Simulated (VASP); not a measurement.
# Electronic density of states of La

La (space group P6₃/mmc, No. 194); a = 3.708 Å and c = 12.105 Å. A PBE+rVV10 calculation by VASP (10 × 10 × 3 k-points). The cell was relaxed with PBE+rVV10. Zero is the Fermi level.

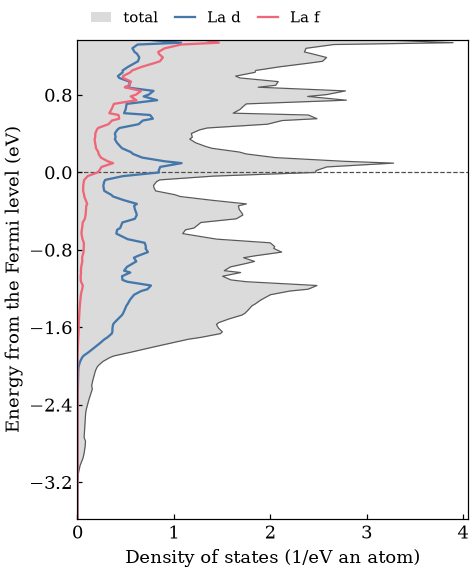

At the Fermi level there are 2.5 states per eV and atom. Free of electron–phonon enhancement, the electronic heat capacity that goes with it has γ = 5.8 mJ/(mol K²). The filled states reach without a break from zero down to about −3.1 eV and hold 3 electrons an atom. The run's other 8 electrons an atom lie deeper. The curves by orbital count only what lies inside spheres round the atoms. PBE puts the empty La 4f states 2 to 3 eV too low.

Cost of the run (VASP, SCF and DOS, PBE+rVV10, La, 4 atoms, k-mesh 10×10×3, cutoff 400 eV): 5 min of wall time on 2 MPI ranks of AMD EPYC 7R43 (Zen 3), shared host.
